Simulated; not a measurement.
## C (R-3m, 2 atoms in the cell): from the cell to its phonons

Wanted: vibrations and spectra of C (R-3m, 2 atoms in the cell); the cell is already relaxed. After the zone centre comes a 4×4×4 q mesh on a 20×20×20 k mesh.

Calculated with an electronic-structure code; DFT PBEsol, scalar-relativistic, plane waves, PAW.

The database entry behind the starting cell is an old determination (1942), so it need not match the best structure at ambient conditions.

## (1) Set-up

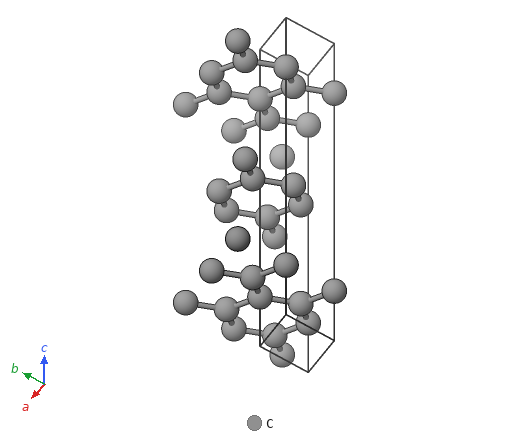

The cell as given, from a free direction (carbon grey). 2×2×1 cells are drawn. This picture shows the conventional cell, with its axes. Bonds to atoms that aren't drawn are left out. Some periodic images of atoms are drawn too.

## (2) Zone-centre response

The cell comes from relaxations at this level that are not shown. The zone centre comes first: it holds the modes that light can see, as far as symmetry allows. The response to a homogeneous field gives the Born charges and the dielectric tensor.

File input.yaml:

```yaml
crystal:
  lattice:
    - [1.2294456117, 0.7098207549, 3.6140264073]
    - [-1.2294456117, 0.7098207549, 3.6140264073]
    - [0.0, -1.4196415098, 3.6140264073]
  atoms:
    - { symbol: C, position: [0.8333592495, 0.8333592495, 0.8333592495] }
    - { symbol: C, position: [0.1666407505, 0.1666407505, 0.1666407505] }
kpoints:
  mp_grid: { grid: [18, 18, 18] }
hamiltonian:
  xc: pbesol
scf:
  occupations: { method: fixed }
output:
  eigenvalues: true
phonons:
  method: dfpt
  dielectric: true
  rigid_motions: translations
```

Launch:

```bash
> dft run input.yaml --threads 4 --pin off --max-ram 7168MiB --backend cpu --events-out ev --progress --plain --runs-dir out
```

Numbers of over 12 decimals in the logs are rounded to 6 here.

Log:

```text
Engine: dft, aarch64-unknown-linux-gnu
Pseudopotentials: kind: paw
Pseudopotential: C, paw, valence charge 4, recommended cutoff 420 eV (normal), C.paw
Functional definition: PBEsol
  exchange = pbesol_x
  correlation = pbesol_c
Crystal: 2 atoms, lattice volume = 18.923 Å³
Basis set: ecut = 420 eV, 367 PW (Γ), exchange–correlation on 54×54×54 points (8 copies of the dense FFT grid, shifted against one another)
Bands: 8, of which v1, the nominal top of the filled ones, is band 4 counted from 1 (3 counted from 0)
Symmetry: 12 space group operations
k-points: 1550 of 5832 (irreducible under 2 space group operations, time reversal used)
Non-local potential: C, projectors of the file, l = 0: 2, l = 1: 2, l = 2: 1
PAW form: soft (Blöchl's): semilocal exchange-correlation on the pseudo side does not see the compensation charge
PAW frozen core: C, regenerated for the run's functional, and the local potential with it (the file was generated under x = pbe(κ = 0.804, μ = 0.219515), c = pbe(β = 0.066725))
PAW one-centre angular grid: C, 110 points (default); XC on 64 Gauss nodes
Initial density: superposition of atomic densities (neutral atoms: chi_scale 0, normalization atom), corrected by the library's trained network
Initial wavefunctions: pseudopotential atomic-orbital guess
Functional: x = pbesol(κ = 0.804, μ = 0.123457), c = pbesol(β = 0.046)
SCF iter   1: F=—  HF=-493.381489 eV  |F-HF|=—  |Δ(HF+E_count)|=         —  Δρ=3.48e-3  dr2=1.15e-3  ethr=1.77e-3  ⟨swp⟩=3.8  Hψ=69548  notcnv=0  defer=2384
preconditioner: auto → none  [insulator: Δε(μ)=0.427 eV  Ē_g=18.178 eV  n_scr=2 (ndim 8)  ℏωp=24.1 eV  f_vac=0.065  ε∞_Penn≈2.8]
SCF iter   2: F=—  HF=-493.381816 eV  |F-HF|=—  |Δ(HF+E_count)|=   3.27e-4  Δρ=1.58e-3  dr2=2.16e-4  ethr=1.44e-5  ⟨swp⟩=2.9  Hψ=33414  notcnv=0  defer=3092
SCF iter   3: F=—  HF=-493.381873 eV  |F-HF|=—  |Δ(HF+E_count)|=   5.76e-5  Δρ=1.85e-4  dr2=4.47e-6  ethr=2.70e-6  ⟨swp⟩=2.8  Hψ=21411  notcnv=0  defer=3045
SCF iter   4: F=—  HF=-493.381873 eV  |F-HF|=—  |Δ(HF+E_count)|=   3.32e-7  Δρ=5.95e-5  dr2=3.10e-7  ethr=5.58e-8  ⟨swp⟩=2.9  Hψ=18668  notcnv=0  defer=21
SCF iter   5: F=—  HF=-493.381874 eV  |F-HF|=—  |Δ(HF+E_count)|=   9.12e-7  Δρ=9.54e-6  dr2=1.20e-8  ethr=3.88e-9  ⟨swp⟩=2.1  Hψ=18106  notcnv=0
SCF iter   6: F=—  HF=-493.381874 eV  |F-HF|=—  |Δ(HF+E_count)|=  7.38e-10  Δρ=3.07e-6  dr2=1.04e-9  ethr=1.50e-10  ⟨swp⟩=2.7  Hψ=18586  notcnv=0
SCF iter   7: F=-493.381874 eV  HF=-493.381874 eV  |F-HF|=1.23e-11  |Δ(HF+E_count)|=  3.87e-10  Δρ=4.09e-7  dr2=1.95e-11  ethr=1.25e-12  ⟨swp⟩=7.7  Hψ=69011  notcnv=0
SCF 1 converged in 7 iterations: F = -493.381874 eV  dr2 = 1.95e-11
  greatest PAW one-centre occupation: 0.672 electrons in one spin orbital (limit 2), on the C atom at site 1 (counted from 0), in its partial waves of l = 0
NSCF: frozen V_eff on 103 k-points
DFPT response loops at Γ: preconditioner auto → none (the input reference at scf.mixing.eps_inf says where Resta's filter doesn't serve); β = 0.50; Broyden in place of MSR1
── the response to a field inside a basis, on 28×28×28 k-points: an SCF that follows is theirs, and a resumed run solves both again ──
Bands: 5, of which v1, the nominal top of the filled ones, is band 4 counted from 1 (3 counted from 0)
k-points: 2030 of 21952
Initial density: handed on by an earlier stage of this run
Initial wavefunctions: pseudopotential atomic-orbital guess (no wavefunctions were taken with the density)
Eigensolver: Dense (2030 Hₖ)
SCF iter   1: F=—  HF=-493.384789 eV  |F-HF|=—  |Δ(HF+E_count)|=         —  Δρ=3.68e-4  dr2=4.48e-6  ethr=1.00e-1
preconditioner: auto → none  [insulator: Δε(μ)=0.223 eV  Ē_g=13.293 eV  n_scr=2 (ndim 8)  ℏωp=24.1 eV  f_vac=0.063  ε∞_Penn≈4.3]
SCF iter   2: F=—  HF=-493.384792 eV  |F-HF|=—  |Δ(HF+E_count)|=   2.93e-6  Δρ=1.79e-4  dr2=8.45e-7  ethr=5.60e-8
SCF iter   3: F=-493.384793 eV  HF=-493.384793 eV  |F-HF|=2.12e-8  |Δ(HF+E_count)|=   1.26e-6  Δρ=2.03e-5  dr2=1.10e-8  ethr=1.06e-8
SCF 1 converged in 3 iterations: F = -493.384793 eV  dr2 = 1.10e-8
  greatest PAW one-centre occupation: 0.673 electrons in one spin orbital (limit 2), on the C atom at site 1 (counted from 0), in its partial waves of l = 0
DFPT response loops at Γ: mixed as the last ones told, above
WARN: field response: inside a basis, on 28×28×28 points, no mesh in reach settles it: take ε∞, Z* and everything formed from them with what they may err, as stated (eps_inf_uncertainty, zstar_uncertainty_e), and compare with field_mesh: kpoints on a denser kpoints.mp_grid
WARN: field response: ε∞ stands inside a basis, on 28×28×28 points; the force constants stand on the 18×18×18 k-mesh, whose period is 1.59 times the interband length at k = (0.0556, 0.3889, -0.2778), direct gap 0.430 eV, under 14: take them and everything formed from them as unconverged, and compare with a denser kpoints.mp_grid
SCF converged after 7 iterations
Free energy (F): -493.381874 eV
Harris-Foulkes:  -493.381874 eV  (|F-HF|=1.23e-11)
Internal energy: -493.381874 eV  (E = F + TS)
E sigma→0 (E₀):  -493.381874 eV
Fermi energy:    5.951200 eV
--- Per-component energies (eV) ---
  E_band       = -23.875825
  E_kinetic    = 181.616419
  E_local      = -346.845651  (includes V_loc(G=0)·N_el)
  E_nonlocal   = 54.836312
  E_hartree    = 109.348385
  E_xc         = -95.169182
  E_vxc        = -118.277008  (∫ρ·V_xc dr)
  E_paw        = -190.961285  (= ΣΔE_a)
  E_vpaw       = -13.902614  (= ΣTr[D̂ρ^β])
  E_aug_tail   = 0.000017  (compensation charges beyond the density's cutoff)
  E_ewald      = -206.249090
  E_core_change = 0.042201  (= ΣΔE_core)
  E_smearing   = -0.000000  (= −TS)
  E_closure    = -0.000000  (closes the sum)
  Σ components = -493.381874   (vs F -493.381874, Δ=0.00e0)
--- Band table (eV; the first three rows and the last of 1550) ---
  k-point 0: bands = ["-13.4571", "-0.8279", "3.1788", "3.1788", "9.6969", "14.5446", "14.5446", "17.6526"]
  k-point 1: bands = ["-13.3829", "-0.7477", "2.8805", "3.0202", "9.8021", "14.5867", "14.8630", "17.3907"]
  k-point 2: bands = ["-13.1605", "-0.5074", "2.0601", "2.5987", "10.1176", "14.6374", "15.7586", "16.6509"]
  k-point 1549: bands = ["-13.2880", "-2.1812", "3.1712", "3.1712", "14.5203", "14.5203", "14.8839", "17.7710"]
--- Phonons (Γ-DFPT): 2 representative perturbations + reference, on 1550 of 5832 k-points (Σ response iterations 6) ---
  k mesh reduced under 2 symmetry operations, with k and −k counted as one. Each operation leaves every solved perturbation unchanged. A smaller set is not considered because the run solves the response to a homogeneous field
  ASR residual: 2.917e-4 → 0.000e0 eV/Å²; symmetrization residual: 5.405e-7 eV/Å²
  ASR residual per site (eV/Å²): 2.92e-4 2.92e-4
  Γ frequencies (cm⁻¹): 0.00 0.00 0.00 872.07 1577.55 1577.55
  ε∞ (high-frequency dielectric tensor):
       74.451271     0.000000    -0.000000
        0.000000    74.451271     0.000000
       -0.000000     0.000000     3.764390
  ε⁰ (static dielectric tensor: ions relaxed, cell fixed):
       74.451271     0.000000    -0.000000
        0.000000    74.451271     0.000000
       -0.000000     0.000000     3.764390
  ε⁰ − ε∞ (ionic part):
        0.000000     0.000000     0.000000
        0.000000     0.000000     0.000000
        0.000000     0.000000     0.000000
  softest optical mode at Γ: 872.07 cm⁻¹; the repairs (sum rule, projections) moved no ω² at Γ by more than (2.58 cm⁻¹)²
  Born effective charges Z* (e; rows j = field, columns β = displacement):
    site 0:
         0.00000    0.00000   -0.00000
         0.00000    0.00000    0.00000
         0.00000    0.00000    0.00000
    site 1:
         0.00000    0.00000    0.00000
         0.00000    0.00000    0.00000
        -0.00000    0.00000    0.00000
  Z* charge neutrality: 3.778e-3 e pre-enforcement
  solved inside a basis spanned on kpoints, on 28×28×28 k-points, which do not settle them: ε∞ is read to err by 6.1e3, Z* by 6.8e-3 e (field_mesh: kpoints solves on kpoints)
  optical modes at Γ without the LO–TO term, one row a degenerate level:
      ω (cm⁻¹)  modes    IR ((D/Å)²/amu)
        872.07      1             0.0000
       1577.55      2             0.0000
  optical modes at Γ + LO–TO along q̂ = [1.0000, 0.0000, 0.0000]:
      ω (cm⁻¹)  modes    IR ((D/Å)²/amu)
        872.07      1             0.0000
       1577.55      2             0.0000
  optical modes at Γ + LO–TO along q̂ = [0.0000, 1.0000, 0.0000]:
      ω (cm⁻¹)  modes    IR ((D/Å)²/amu)
        872.07      1             0.0000
       1577.55      2             0.0000
  optical modes at Γ + LO–TO along q̂ = [0.0000, 0.0000, 1.0000]:
      ω (cm⁻¹)  modes    IR ((D/Å)²/amu)
        872.07      1             0.0000
       1577.55      2             0.0000
```

Wall time 47 s (4 threads of Arm Neoverse V2, shared host); peak memory 1.6 GiB; 2.9 min of CPU time.

In the SCF lines HF is the Harris–Foulkes energy and dr2 the Hartree energy of the density residual, in eV; the loop may stop once dr2 is under the threshold and the program's other checks hold. Hψ counts applications of the Hamiltonian.

This step gave:

| Item | Value |
| --- | --- |
| gap on the k-mesh | 0.4267 eV |
| volume per atom | 9.462 Å³ |
| sum-rule residual before enforcement | 2.92e-4 eV/Å² |
| miss of the charge sum rule | 0.003778 e |
| estimated error of the dielectric tensor | 6061 |
| estimated error of the Born charges | 0.006833 e |
| point group | -3m |
| highest optical mode at the zone centre (no LO-TO term) | 1578 cm⁻¹ |
| lowest optical zone-centre mode | 872.1 cm⁻¹ |
| mean high-frequency dielectric constant | 50.89 |
| largest Born charge (third of the trace) | 0 e |
| mean static dielectric constant | 50.89 |
| top of the zone-centre spectrum with the field | 1578 cm⁻¹ |

Patterns of degenerate modes are one choice out of their space. Modes at Γ:

```
mode  frequency (cm⁻¹)  symmetry
   1               0.0  acoustic
   2               0.0  acoustic
   3               0.0  acoustic
   4             872.1       A1g
   5            1577.5        Eg
   6            1577.5        Eg
```

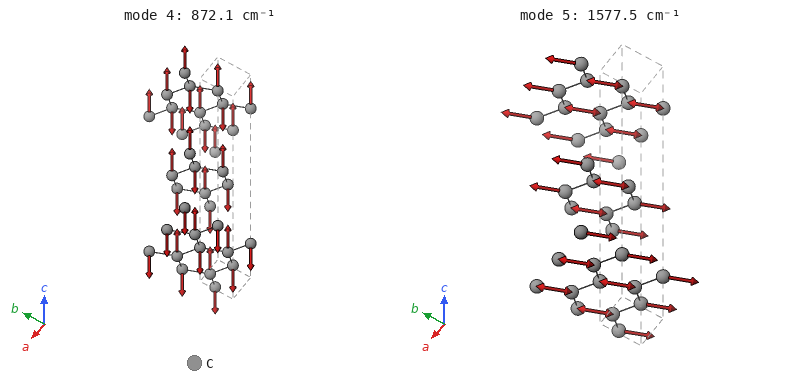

Displacement patterns of modes 4 and 5 at Γ; arrows are exaggerated. Bonds to atoms that aren't drawn are left out. 2×2×1 conventional cells are drawn. Some periodic images of atoms are drawn too.

High-frequency dielectric tensor, which the program warns is not settled by the k meshes in reach. Tensor:

```csv
,x,y,z
x,74.45,0,0
y,0,74.45,0
z,0,0,3.764
```

Static dielectric tensor, which the program warns is not settled by the k meshes in reach. Tensor:

|  | x | y | z |
| --- | --- | --- | --- |
| x | 74.45 | 0 | 0 |
| y | 0 | 74.45 | 0 |
| z | 0 | 0 | 3.764 |

Optical modes at the zone centre, without and with the macroscopic field of the longitudinal modes; each column is sorted by frequency, so a row need not hold one and the same mode. Modes with and without the field, by row:

| rank among optical modes | no field (cm⁻¹) | q along (1, 0, 0) (cm⁻¹) |
| --- | --- | --- |
| 1 | 872.1 | 872.1 |
| 2 | 1578 | 1578 |
| 3 | 1578 | 1578 |

The Born charge (rows field, columns displacement) vanishes on all sites.

Before it was imposed, the acoustic sum rule was missed by 2.9e-4 eV/Å² and the charge sum rule by 0.0038 e. Small misses are needed for a sound result but don't prove that mesh and cutoff are converged. The lowest optical mode is real, 872 cm⁻¹.

The log warns of the k mesh: “the force constants stand on the 18×18×18 k-mesh, whose period is 1.59 times the interband length at k = (0.0556, 0.3889, -0.2778), direct gap 0.430 eV, under 14: take them and everything formed from them as unconverged”.

(Part 1 of 2 ends here.)

[Logs are printed without paths, hosts, clocks, repeated set-up lines and the standing remarks that a program may print on its own settings, such as how far it seeks lower states.]

[Hosts, paths, dates, database ids (printed as entryN), source tags and the programs' standing remarks are cut or masked in the printed files.]
